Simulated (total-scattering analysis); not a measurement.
# Neighbours and bond angles in liquid K(Br₀.₄₃,I₀.₃₂,Cl₀.₂₆)

The sample is liquid K(Br₀.₄₃,I₀.₃₂,Cl₀.₂₆) at 1550 K, 512 atoms in a periodic box. The method: classical molecular dynamics, Lennard-Jones and Coulomb ion parameters for SPC/E (Joung and Cheatham, J. Phys. Chem. B 112, 9020 (2008)), full charges. The density is 1.52 g/cm³. All curves are averages over 5.2 ps.

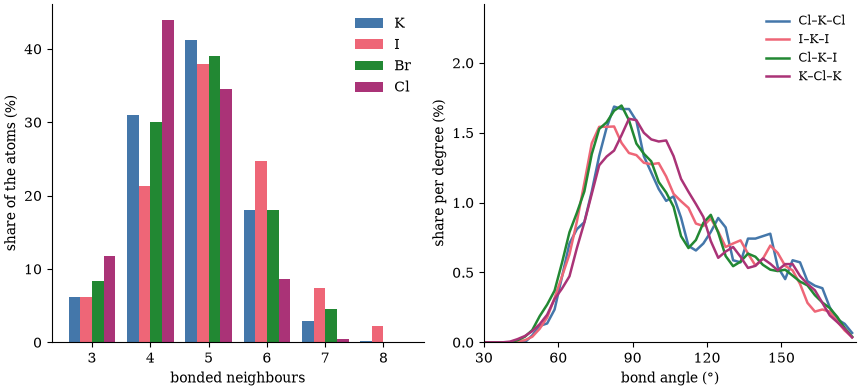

Two atoms count as bonded up to 5.08 Å for K–Br, 4.74 Å for K–Cl and 5.34 Å for K–I, each the first minimum of its pair function. 41 % of the K atoms have five neighbours (4.80 on average). 38 % of the I atoms have five neighbours (5.11 on average). 39 % of the Br atoms have five neighbours (4.81 on average). The Cl–K–Cl angle spreads widely and is most common between 80° and 92°. The I–K–I angle spreads widely and is most common between 74° and 100°. The Cl–K–I angle spreads widely and is most common between 76° and 92°.

Values given without a source come from calculations.

Cost of the run (LAMMPS, dynamics of 29500 steps in all, K256I81Br109Cl66, 512 atoms): 46 s of wall time on 1 thread of Arm Neoverse V2, shared host.
